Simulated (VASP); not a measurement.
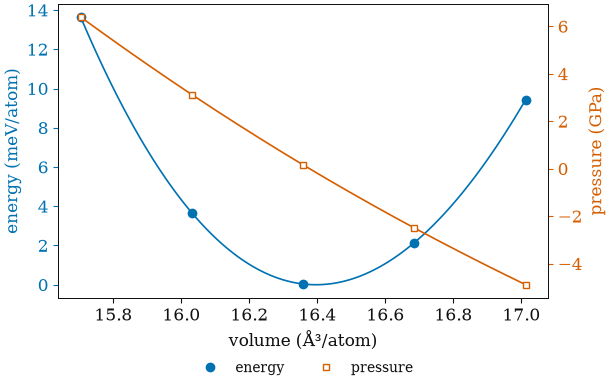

Plotted: energy and pressure against volume for La₂O₃, space group P-3m1 (No. 164).

Cell as given: a = 3.929 Å, b = 3.929 Å, c = 6.117 Å, α = 90.00°, β = 90.00°, γ = 120.00°; 5 atoms.

Computed with VASP 6.6.1: plane-wave DFT, no spin polarisation; energies at scaled volumes of the given cell, shape and fractions fixed, counted from the fit's minimum, third-order Birch-Murnaghan fit. Level: r2SCAN.

k mesh 8×8×4; occupations Gaussian; smearing width 0.02 eV; potentials VASP PAW PBE potentials, recommended; wave cutoff 520 eV.

What equilibrium volume and bulk modulus follow from the curve?

Answer. A third-order Birch–Murnaghan fit gives V0 = 16.40 Å³/atom, B0 = 139 GPa and B′ = 4.2.

What does the pressure do across the range?

Answer. It falls from 6.39 GPa at volume 15.70 Å³/atom to −4.89 GPa at 17.01 Å³/atom, and changes sign near 16.38 Å³/atom.

Keep in mind: shape and atomic fractions are frozen while scaling, which makes layered, chain and framework solids too stiff.

The computed values:

| volume (Å³/atom) | energy (meV/atom) | pressure (GPa) |
| --- | --- | --- |
| 15.70 | 13.64 | 6.39 |
| 16.03 | 3.66 | 3.12 |
| 16.36 | 0.04 | 0.16 |
| 16.69 | 2.15 | −2.50 |
| 17.01 | 9.43 | −4.89 |

Time and hardware: 6 timed runs behind this (r2SCAN equation of state; inputs of 5 atoms) took 2.1 to 11 min of wall time each (median 2.3 min), on 2 MPI ranks of Intel Xeon 6975P-C (Granite Rapids). Launch command: `mpirun -np 2 vasp_std > vasp.out`. The hosts were shared with other jobs, which can slow a run.
